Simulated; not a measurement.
# NaAsF6: geometry relaxation (part 1 of 3)

- system: NaAsF6 (R-3, 8 atoms in the cell)
- method: DFT, PBE, plane waves, PAW, no spin polarisation

The structure derives from a Materials Project entry.

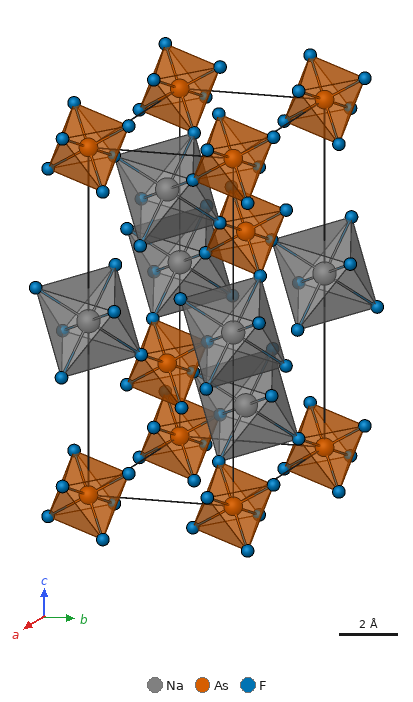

The starting structure (polyhedral view of the cell 3 times as large as that of the calculation, set on its symmetry axes, seen at an oblique angle; polyhedra are completed across the faces of the cell). An atom can appear more than once, as a periodic image.

Input file
```yaml
crystal:
  lattice:
    - [2.5483170259, 1.4712715209, 4.7072945667]
    - [-2.5483170259, 1.4712715209, 4.7072945667]
    - [0.0, -2.9425430418, 4.7072945667]
  atoms:
    - { symbol: Na, position: [0.5, 0.5, 0.5] }
    - { symbol: As, position: [0.0, 0.0, 0.0] }
    - { symbol: F, position: [0.34813051, 0.07607174, 0.79001228] }
    - { symbol: F, position: [0.79001228, 0.34813051, 0.07607174] }
    - { symbol: F, position: [0.07607174, 0.79001228, 0.34813051] }
    - { symbol: F, position: [0.65186949, 0.92392826, 0.20998772] }
    - { symbol: F, position: [0.20998772, 0.65186949, 0.92392826] }
    - { symbol: F, position: [0.92392826, 0.20998772, 0.65186949] }
kpoints:
  mp_grid: { grid: [6, 6, 6] }
hamiltonian:
  xc: pbe
scf:
  occupations: { method: fermi_dirac, width: 0.02 }
relax:
  f_tol: 0.005
  cell: {}
```

Launch command:
```bash
dft run input.yaml --threads 4 --pin off --max-ram 5529MiB --backend cpu --events-out ev --progress --plain --runs-dir out
```

Output
```
Engine: dft, aarch64-unknown-linux-gnu
Pseudopotentials: kind: paw
Pseudopotential: Na, paw, valence charge 9, recommended cutoff 420 eV (normal), Na.paw
Pseudopotential: As, paw, valence charge 15, recommended cutoff 420 eV (normal), As.paw
Pseudopotential: F, paw, valence charge 7, recommended cutoff 420 eV (normal), F.paw
Functional definition: PBE
  parameter kappa = 0.804
  parameter beta = 0.06672455060314922
  exchange = pbe_x(kappa = kappa, mu = beta*pi^2/3)
  correlation = pbe_c(beta = beta)
Crystal: 8 atoms, lattice volume = 105.893 Å³
Basis set: ecut = 420 eV, 2097 PW (Γ), exchange–correlation on 80×80×80 points (8 copies of the dense FFT grid, shifted against one another)
Bands: 41, of which v1, the nominal top of the filled ones, is band 33 counted from 1 (32 counted from 0)
Symmetry: 6 space group operations
Space group: R-3 (ITA 148), of the structure as read, at distance tolerance 4.7e-5 Å
k-points: 40 of 216
Non-local potential: Na, projectors of the file, l = 0: 3, l = 1: 2, l = 2: 1
Non-local potential: As, projectors of the file, l = 0: 2, l = 1: 2, l = 2: 3, l = 3: 1
Non-local potential: F, projectors of the file, l = 0: 2, l = 1: 2, l = 2: 1
PAW form: soft (Blöchl's): semilocal exchange-correlation on the pseudo side does not see the compensation charge
PAW one-centre angular grid: Na, 110 points (default); XC on 64 Gauss nodes
PAW one-centre angular grid: As, 590 points (default); XC on 64 Gauss nodes
PAW one-centre angular grid: F, 110 points (default); XC on 64 Gauss nodes
Initial density: superposition of atomic densities (neutral atoms: chi_scale 0, normalization atom), corrected by the library's trained network
Initial wavefunctions: pseudopotential atomic-orbital guess
Functional: x = pbe(κ = 0.804, μ = 0.2195149727645171), c = pbe(β = 0.06672455060314922)
SCF iter   1: F=—  HF=-11194.936357 eV  |F-HF|=—  |Δ(HF+E_count)|=         —  Δρ=1.33e-3  dr2=5.05e-4  ethr=1.77e-3  ⟨swp⟩=5.7  Hψ=6829  notcnv=0  defer=2
preconditioner: auto → Resta (q_TF=auto, 2.522 Å⁻¹)  ε∞=2.7  [insulator: Δε(μ)=5.728 eV  Ē_g=20.226 eV  σ=0.020 eV  W_gap=1.00  n_scr=26 (ndim 8)  ℏωp=26.5 eV  f_vac=0.267  D(μ)=0.00/eV (n_scr^D=0)  ε∞_Penn≈2.7]
SCF iter   2: F=—  HF=-11194.936763 eV  |F-HF|=—  |Δ(HF+E_count)|=   4.06e-4  Δρ=6.38e-4  dr2=1.42e-4  ethr=7.65e-7  ⟨swp⟩=2.0  Hψ=3468  notcnv=0  defer=127
SCF iter   3: F=—  HF=-11194.937087 eV  |F-HF|=—  |Δ(HF+E_count)|=   3.23e-4  Δρ=2.06e-4  dr2=2.56e-5  ethr=2.15e-7  ⟨swp⟩=2.0  Hψ=2731  notcnv=0  defer=127
SCF iter   4: F=—  HF=-11194.937112 eV  |F-HF|=—  |Δ(HF+E_count)|=   2.49e-5  Δρ=4.85e-5  dr2=2.82e-6  ethr=3.88e-8  ⟨swp⟩=2.0  Hψ=2244  notcnv=0  defer=127
SCF iter   5: F=—  HF=-11194.937114 eV  |F-HF|=—  |Δ(HF+E_count)|=   1.94e-6  Δρ=1.25e-5  dr2=2.12e-7  ethr=4.27e-9  ⟨swp⟩=2.0  Hψ=2707  notcnv=0  defer=127
SCF iter   6: F=-11194.937114 eV  HF=-11194.937114 eV  |F-HF|=1.49e-8  |Δ(HF+E_count)|=   2.23e-7  Δρ=6.12e-6  dr2=2.81e-8  ethr=1.52e-10  ⟨swp⟩=4.0  Hψ=5145  notcnv=0
SCF 1 converged in 6 iterations: F = -11194.937114 eV  dr2 = 2.81e-8
  greatest PAW one-centre occupation: 1.000 electrons in one spin orbital (limit 2), on the As atom at site 1 (counted from 0), in its partial waves of l = 2
relax step   1: F+E_penalty+E_count = -11194.93711380 eV  Δ(F+E_penalty+E_count) = +0.000e0 eV  max|allowed force component| = 3.903e-1 eV/Å  Δτ_max = 0.0000 Å  P = +5.150 GPa  Ω = 105.893 Å³  (6 SCF iters, dr2 threshold 1.00e-7 eV, accepted)
Crystal: 8 atoms, lattice volume = 111.462 Å³
Basis set: ecut = 420 eV, 2193 PW (Γ), exchange–correlation on 80×80×80 points (8 copies of the dense FFT grid, shifted against one another)
Initial density: handed on by an earlier stage of this run
Initial wavefunctions: those handed on with the density
iter 1 solved again at ethr=4.35e-5 eV; its pass at ethr=3.10e-3 eV (dr2=2.87e-2 eV) is discarded
SCF iter   1: F=—  HF=-11194.994367 eV  |F-HF|=—  |Δ(HF+E_count)|=         —  Δρ=1.05e-2  dr2=2.84e-2  ethr=4.35e-5  ⟨swp⟩=3.0  Hψ=7623  notcnv=0
preconditioner: auto → Resta (q_TF=auto, 2.500 Å⁻¹)  ε∞=2.7  [insulator: Δε(μ)=5.541 eV  Ē_g=19.885 eV  σ=0.020 eV  W_gap=1.00  n_scr=26 (ndim 8)  ℏωp=25.8 eV  f_vac=0.300  D(μ)=0.00/eV (n_scr^D=0)  ε∞_Penn≈2.7]
SCF iter   2: F=—  HF=-11194.990743 eV  |F-HF|=—  |Δ(HF+E_count)|=   3.62e-3  Δρ=5.24e-3  dr2=8.04e-3  ethr=4.30e-5  ⟨swp⟩=2.0  Hψ=2800  notcnv=0
SCF iter   3: F=—  HF=-11194.989763 eV  |F-HF|=—  |Δ(HF+E_count)|=   9.80e-4  Δρ=5.02e-4  dr2=4.08e-4  ethr=1.22e-5  ⟨swp⟩=3.1  Hψ=3243  notcnv=0
SCF iter   4: F=—  HF=-11194.989574 eV  |F-HF|=—  |Δ(HF+E_count)|=   1.89e-4  Δρ=2.09e-4  dr2=6.34e-5  ethr=6.17e-7  ⟨swp⟩=2.0  Hψ=2547  notcnv=0
SCF iter   5: F=—  HF=-11194.989564 eV  |F-HF|=—  |Δ(HF+E_count)|=   1.03e-5  Δρ=1.25e-4  dr2=1.01e-5  ethr=9.61e-8  ⟨swp⟩=2.2  Hψ=2789  notcnv=0
SCF iter   6: F=—  HF=-11194.989562 eV  |F-HF|=—  |Δ(HF+E_count)|=   1.22e-6  Δρ=4.43e-5  dr2=1.25e-6  ethr=1.53e-8  ⟨swp⟩=2.0  Hψ=2920  notcnv=0
SCF iter   7: F=-11194.989562 eV  HF=-11194.989562 eV  |F-HF|=1.77e-8  |Δ(HF+E_count)|=   1.20e-7  Δρ=9.00e-6  dr2=6.35e-8  ethr=1.21e-9  ⟨swp⟩=4.0  Hψ=5337  notcnv=0
SCF 2 converged in 7 iterations: F = -11194.989562 eV  dr2 = 6.35e-8
[... from here on the iterations of each SCF are left out, up to the last one ...]
relax step   2: F+E_penalty+E_count = -11194.98956244 eV  Δ(F+E_penalty+E_count) = -5.245e-2 eV  max|allowed force component| = 1.758e-1 eV/Å  Δτ_max = 0.0432 Å  P = +2.033 GPa  Ω = 111.462 Å³  energy of the carried Pulay correction = -2.345e-2 eV  (7 SCF iters, dr2 threshold 8.00e-7 eV, accepted)
Crystal: 8 atoms, lattice volume = 114.492 Å³
Basis set: ecut = 420 eV, 2237 PW (Γ), exchange–correlation on 80×80×80 points (8 copies of the dense FFT grid, shifted against one another)
preconditioner: auto → Resta (q_TF=auto, 2.489 Å⁻¹)  ε∞=2.7  [insulator: Δε(μ)=5.363 eV  Ē_g=19.700 eV  σ=0.020 eV  W_gap=1.00  n_scr=26 (ndim 8)  ℏωp=25.5 eV  f_vac=0.307  D(μ)=0.00/eV (n_scr^D=0)  ε∞_Penn≈2.7]
SCF 3 converged in 6 iterations: F = -11194.990720 eV  dr2 = 1.58e-7
relax step   3: F+E_penalty+E_count = -11194.99071991 eV  Δ(F+E_penalty+E_count) = -1.157e-3 eV  max|allowed force component| = 1.888e-2 eV/Å  Δτ_max = 0.0151 Å  P = +0.123 GPa  Ω = 114.492 Å³  energy of the carried Pulay correction = -3.571e-2 eV  (6 SCF iters, dr2 threshold 8.00e-7 eV, accepted)
Crystal: 8 atoms, lattice volume = 114.270 Å³
preconditioner: auto → Resta (q_TF=auto, 2.490 Å⁻¹)  ε∞=2.7  [insulator: Δε(μ)=5.330 eV  Ē_g=19.707 eV  σ=0.020 eV  W_gap=1.00  n_scr=26 (ndim 8)  ℏωp=25.5 eV  f_vac=0.304  D(μ)=0.00/eV (n_scr^D=0)  ε∞_Penn≈2.7]
SCF 4 converged in 5 iterations: F = -11194.992526 eV  dr2 = 4.27e-8
relax step   4: F+E_penalty+E_count = -11194.99252555 eV  Δ(F+E_penalty+E_count) = -1.806e-3 eV  max|allowed force component| = 1.242e-2 eV/Å  Δτ_max = 0.0109 Å  P = +0.051 GPa  Ω = 114.270 Å³  energy of the carried Pulay correction = -3.482e-2 eV  (5 SCF iters, dr2 threshold 6.46e-8 eV, accepted)
Crystal: 8 atoms, lattice volume = 113.937 Å³
preconditioner: auto → Resta (q_TF=auto, 2.491 Å⁻¹)  ε∞=2.7  [insulator: Δε(μ)=5.313 eV  Ē_g=19.700 eV  σ=0.020 eV  W_gap=1.00  n_scr=26 (ndim 8)  ℏωp=25.6 eV  f_vac=0.303  D(μ)=0.00/eV (n_scr^D=0)  ε∞_Penn≈2.7]
SCF 5 converged in 7 iterations: F = -11194.994603 eV  dr2 = 1.89e-9
relax step   5: F+E_penalty+E_count = -11194.99460317 eV  Δ(F+E_penalty+E_count) = -2.078e-3 eV  max|allowed force component| = 5.517e-3 eV/Å  Δτ_max = 0.0218 Å  P = -0.027 GPa  Ω = 113.937 Å³  energy of the carried Pulay correction = -3.349e-2 eV  (7 SCF iters, dr2 threshold 9.65e-9 eV, accepted)
Crystal: 8 atoms, lattice volume = 113.965 Å³
preconditioner: auto → Resta (q_TF=auto, 2.491 Å⁻¹)  ε∞=2.7  [insulator: Δε(μ)=5.322 eV  Ē_g=19.704 eV  σ=0.020 eV  W_gap=1.00  n_scr=26 (ndim 8)  ℏωp=25.6 eV  f_vac=0.303  D(μ)=0.00/eV (n_scr^D=0)  ε∞_Penn≈2.7]
SCF 6 converged in 5 iterations: F = -11194.994494 eV  dr2 = 7.82e-10
relax step   6: F+E_penalty+E_count = -11194.99449437 eV  Δ(F+E_penalty+E_count) = +1.088e-4 eV  max|allowed force component| = 8.616e-4 eV/Å  Δτ_max = 0.0009 Å  P = +0.002 GPa  Ω = 113.965 Å³  energy of the carried Pulay correction = -3.360e-2 eV  (5 SCF iters, dr2 threshold 1.90e-9 eV, accepted)
Initial wavefunctions: pseudopotential atomic-orbital guess (no wavefunctions were taken with the density)
preconditioner: auto → Resta (q_TF=auto, 2.491 Å⁻¹)  ε∞=2.7  [insulator: Δε(μ)=5.323 eV  Ē_g=19.702 eV  σ=0.020 eV  W_gap=1.00  n_scr=26 (ndim 8)  ℏωp=25.6 eV  f_vac=0.303  D(μ)=0.00/eV (n_scr^D=0)  ε∞_Penn≈2.7]
SCF 7 converged in 7 iterations: F = -11195.049833 eV  dr2 = 9.21e-12
relax step   7: F+E_penalty+E_count = -11195.04983297 eV  Δ(F+E_penalty+E_count) = -5.534e-2 eV  max|allowed force component| = 3.922e-3 eV/Å  Δτ_max = 0.0000 Å  P = +0.931 GPa  Ω = 113.965 Å³  stress off target by 9.92e-1 GPa  SCF on the basis re-selected at this cell (its energy is not comparable with the rows above)  (7 SCF iters)
basis re-selected at this cell: Δ(F+E_penalty+E_count) = -5.534e-2 eV, ΔP = +0.929 GPa vs the last step (what re-selecting the basis moved, of the pressure what is left beyond the Pulay correction that the steps carried, after the strain that the cell walked since its last selection, with what the two solves' SCF thresholds leave and, on support functions, any second-order correction that the steps lacked; it is no measure of the basis error at this ecutwfc). This SCF's stress stands 9.92e-1 GPa from its target on what of the cell is left free (relax.cell.stress_tol is 5.00e-2 GPa) and its largest allowed force component is 3.92e-3 eV/Å (relax.f_tol is 5.00e-3 eV/Å): not within both, so this SCF does not close the relaxation
Crystal: 8 atoms, lattice volume = 117.459 Å³
Basis set: ecut = 420 eV, 2285 PW (Γ), exchange–correlation on 80×80×80 points (8 copies of the dense FFT grid, shifted against one another)
preconditioner: auto → Resta (q_TF=auto, 2.478 Å⁻¹)  ε∞=2.7  [insulator: Δε(μ)=5.329 eV  Ē_g=19.589 eV  σ=0.020 eV  W_gap=1.00  n_scr=26 (ndim 8)  ℏωp=25.2 eV  f_vac=0.322  D(μ)=0.00/eV (n_scr^D=0)  ε∞_Penn≈2.7]
SCF 8 converged in 6 iterations: F = -11195.048843 eV  dr2 = 3.83e-7
relax step   8: F+E_penalty+E_count = -11195.04884345 eV  Δ(F+E_penalty+E_count) = +9.895e-4 eV  max|allowed force component| = 4.660e-3 eV/Å  Δτ_max = 0.0401 Å  P = +0.388 GPa  Ω = 117.459 Å³  energy of the carried Pulay correction = -1.617e-2 eV  (6 SCF iters, dr2 threshold 8.00e-7 eV, accepted)
Crystal: 8 atoms, lattice volume = 121.187 Å³
Basis set: ecut = 420 eV, 2339 PW (Γ), exchange–correlation on 80×80×80 points (8 copies of the dense FFT grid, shifted against one another)
preconditioner: auto → Resta (q_TF=auto, 2.466 Å⁻¹)  ε∞=2.6  [insulator: Δε(μ)=5.308 eV  Ē_g=19.480 eV  σ=0.020 eV  W_gap=1.00  n_scr=26 (ndim 8)  ℏωp=24.8 eV  f_vac=0.337  D(μ)=0.00/eV (n_scr^D=0)  ε∞_Penn≈2.6]
SCF 9 converged in 7 iterations: F = -11195.032511 eV  dr2 = 1.66e-8
relax step   9: F+E_penalty+E_count = -11195.03251103 eV  Δ(F+E_penalty+E_count) = +1.633e-2 eV  max|allowed force component| = 2.838e-2 eV/Å  Δτ_max = 0.0542 Å  P = -0.150 GPa  Ω = 121.187 Å³  energy of the carried Pulay correction = -3.819e-2 eV  (7 SCF iters, dr2 threshold 4.80e-7 eV, accepted)
Crystal: 8 atoms, lattice volume = 121.224 Å³
preconditioner: auto → Resta (q_TF=auto, 2.465 Å⁻¹)  ε∞=2.6  [insulator: Δε(μ)=5.299 eV  Ē_g=19.503 eV  σ=0.020 eV  W_gap=1.00  n_scr=26 (ndim 8)  ℏωp=24.8 eV  f_vac=0.335  D(μ)=0.00/eV (n_scr^D=0)  ε∞_Penn≈2.6]
SCF 10 converged in 4 iterations: F = -11195.032415 eV  dr2 = 5.81e-8
relax step  10: F+E_penalty+E_count = -11195.03241499 eV  Δ(F+E_penalty+E_count) = +9.605e-5 eV  max|allowed force component| = 1.848e-3 eV/Å  Δτ_max = 0.0025 Å  P = -0.018 GPa  Ω = 121.224 Å³  energy of the carried Pulay correction = -3.844e-2 eV  (4 SCF iters, dr2 threshold 8.13e-8 eV, accepted)
preconditioner: auto → Resta (q_TF=auto, 2.465 Å⁻¹)  ε∞=2.6  [insulator: Δε(μ)=5.298 eV  Ē_g=19.498 eV  σ=0.020 eV  W_gap=1.00  n_scr=26 (ndim 8)  ℏωp=24.8 eV  f_vac=0.336  D(μ)=0.00/eV (n_scr^D=0)  ε∞_Penn≈2.6]
SCF 11 converged in 7 iterations: F = -11195.076754 eV  dr2 = 1.03e-11
relax step  11: F+E_penalty+E_count = -11195.07675401 eV  Δ(F+E_penalty+E_count) = -4.434e-2 eV  max|allowed force component| = 2.105e-3 eV/Å  Δτ_max = 0.0000 Å  P = +0.230 GPa  Ω = 121.224 Å³  stress off target by 3.24e-1 GPa  SCF on the basis re-selected at this cell (its energy is not comparable with the rows above)  (7 SCF iters)
basis re-selected at this cell: Δ(F+E_penalty+E_count) = -4.434e-2 eV, ΔP = +0.248 GPa vs the last step (what re-selecting the basis moved, of the pressure what is left beyond the Pulay correction that the steps carried, after the strain that the cell walked since its last selection, with what the two solves' SCF thresholds leave and, on support functions, any second-order correction that the steps lacked; it is no measure of the basis error at this ecutwfc). This SCF's stress stands 3.24e-1 GPa from its target on what of the cell is left free (relax.cell.stress_tol is 5.00e-2 GPa) and its largest allowed force component is 2.10e-3 eV/Å (relax.f_tol is 5.00e-3 eV/Å): not within both, so this SCF does not close the relaxation
Crystal: 8 atoms, lattice volume = 122.084 Å³
Basis set: ecut = 420 eV, 2375 PW (Γ), exchange–correlation on 80×80×80 points (8 copies of the dense FFT grid, shifted against one another)
preconditioner: auto → Resta (q_TF=auto, 2.462 Å⁻¹)  ε∞=2.6  [insulator: Δε(μ)=5.304 eV  Ē_g=19.481 eV  σ=0.020 eV  W_gap=1.00  n_scr=26 (ndim 8)  ℏωp=24.7 eV  f_vac=0.340  D(μ)=0.00/eV (n_scr^D=0)  ε∞_Penn≈2.6]
SCF 12 converged in 6 iterations: F = -11195.075149 eV  dr2 = 2.52e-8
relax step  12: F+E_penalty+E_count = -11195.07514886 eV  Δ(F+E_penalty+E_count) = +1.605e-3 eV  max|allowed force component| = 2.139e-3 eV/Å  Δτ_max = 0.0137 Å  P = +0.164 GPa  Ω = 122.084 Å³  energy of the carried Pulay correction = -3.426e-3 eV  (6 SCF iters, dr2 threshold 2.63e-7 eV, accepted)
Crystal: 8 atoms, lattice volume = 124.503 Å³
Basis set: ecut = 420 eV, 2417 PW (Γ), exchange–correlation on 80×80×80 points (8 copies of the dense FFT grid, shifted against one another)
preconditioner: auto → Resta (q_TF=auto, 2.454 Å⁻¹)  ε∞=2.6  [insulator: Δε(μ)=5.297 eV  Ē_g=19.417 eV  σ=0.020 eV  W_gap=1.00  n_scr=26 (ndim 8)  ℏωp=24.5 eV  f_vac=0.349  D(μ)=0.00/eV (n_scr^D=0)  ε∞_Penn≈2.6]
SCF 13 converged in 7 iterations: F = -11195.066308 eV  dr2 = 9.13e-9
relax step  13: F+E_penalty+E_count = -11195.06630836 eV  Δ(F+E_penalty+E_count) = +8.840e-3 eV  max|allowed force component| = 9.705e-3 eV/Å  Δτ_max = 0.0395 Å  P = -0.061 GPa  Ω = 124.503 Å³  energy of the carried Pulay correction = -1.426e-2 eV  (7 SCF iters, dr2 threshold 1.37e-7 eV, accepted)
Crystal: 8 atoms, lattice volume = 124.364 Å³
preconditioner: auto → Resta (q_TF=auto, 2.455 Å⁻¹)  ε∞=2.6  [insulator: Δε(μ)=5.285 eV  Ē_g=19.431 eV  σ=0.020 eV  W_gap=1.00  n_scr=26 (ndim 8)  ℏωp=24.5 eV  f_vac=0.348  D(μ)=0.00/eV (n_scr^D=0)  ε∞_Penn≈2.6]
SCF 14 converged in 5 iterations: F = -11195.067011 eV  dr2 = 3.04e-9
```

The PBE relaxation behind this (8 atoms in its input) took 81 s of wall time on 4 threads of Arm Neoverse V1, with a peak memory of 0.56 GiB. The host was shared, so the time is rough. The program was a development build.
